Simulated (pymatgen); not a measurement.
# Which cubic lattice, and how large?

A cubic substance gives the powder pattern below with Cu Kα₁ radiation (1.5406 Å). The first six lines stand at 2θ = 26.08°, 30.21°, 43.25°, 51.20°, 53.66° and 62.82°. What is the lattice, and how long is the edge of its cell?

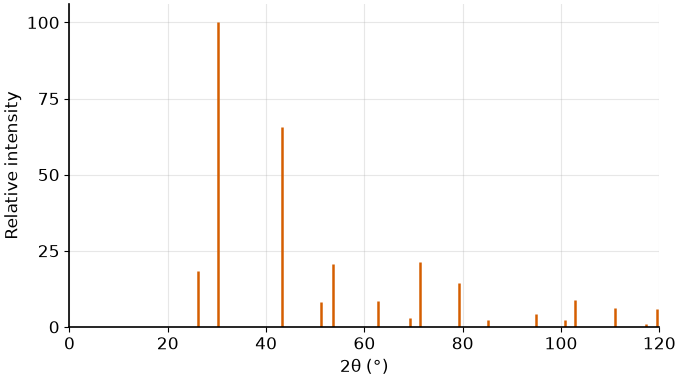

## Solution

For a cubic cell sin² θ = λ²(h² + k² + l²)/(4a²), so the values of sin² θ stand to each other as sums of three squares. Divided by the first they become whole only when multiplied by 3:

| 2θ (°) | sin² θ | ratio to the first | × 3 | hkl | a (Å) |
| --- | --- | --- | --- | --- | --- |
| 26.08 | 0.05091 | 1.000 | 3 | 111 | 5.913 |
| 30.21 | 0.06791 | 1.334 | 4 | 200 | 5.912 |
| 43.25 | 0.13581 | 2.668 | 8 | 220 | 5.912 |
| 51.20 | 0.18670 | 3.667 | 11 | 311 | 5.913 |
| 53.66 | 0.20371 | 4.001 | 12 | 222 | 5.912 |
| 62.82 | 0.27161 | 5.335 | 16 | 400 | 5.912 |

The sums 3, 4, 8, 11, 12, 16 belong to indices that are all even or all odd ((111), (200), (220), (311), (222), (400)), which marks a face-centred lattice. Each line then gives a = λ√(h² + k² + l²)/(2 sin θ); the mean is 5.912 Å. The lines were computed for CaSe (space group Fm3̄m) with a = 5.912 Å. Lines under 0.5 % of the strongest are left out.

Measured cost: 3.1 s on 1 thread of Arm Neoverse N1, shared host (pymatgen, X-ray powder pattern, CaSe).
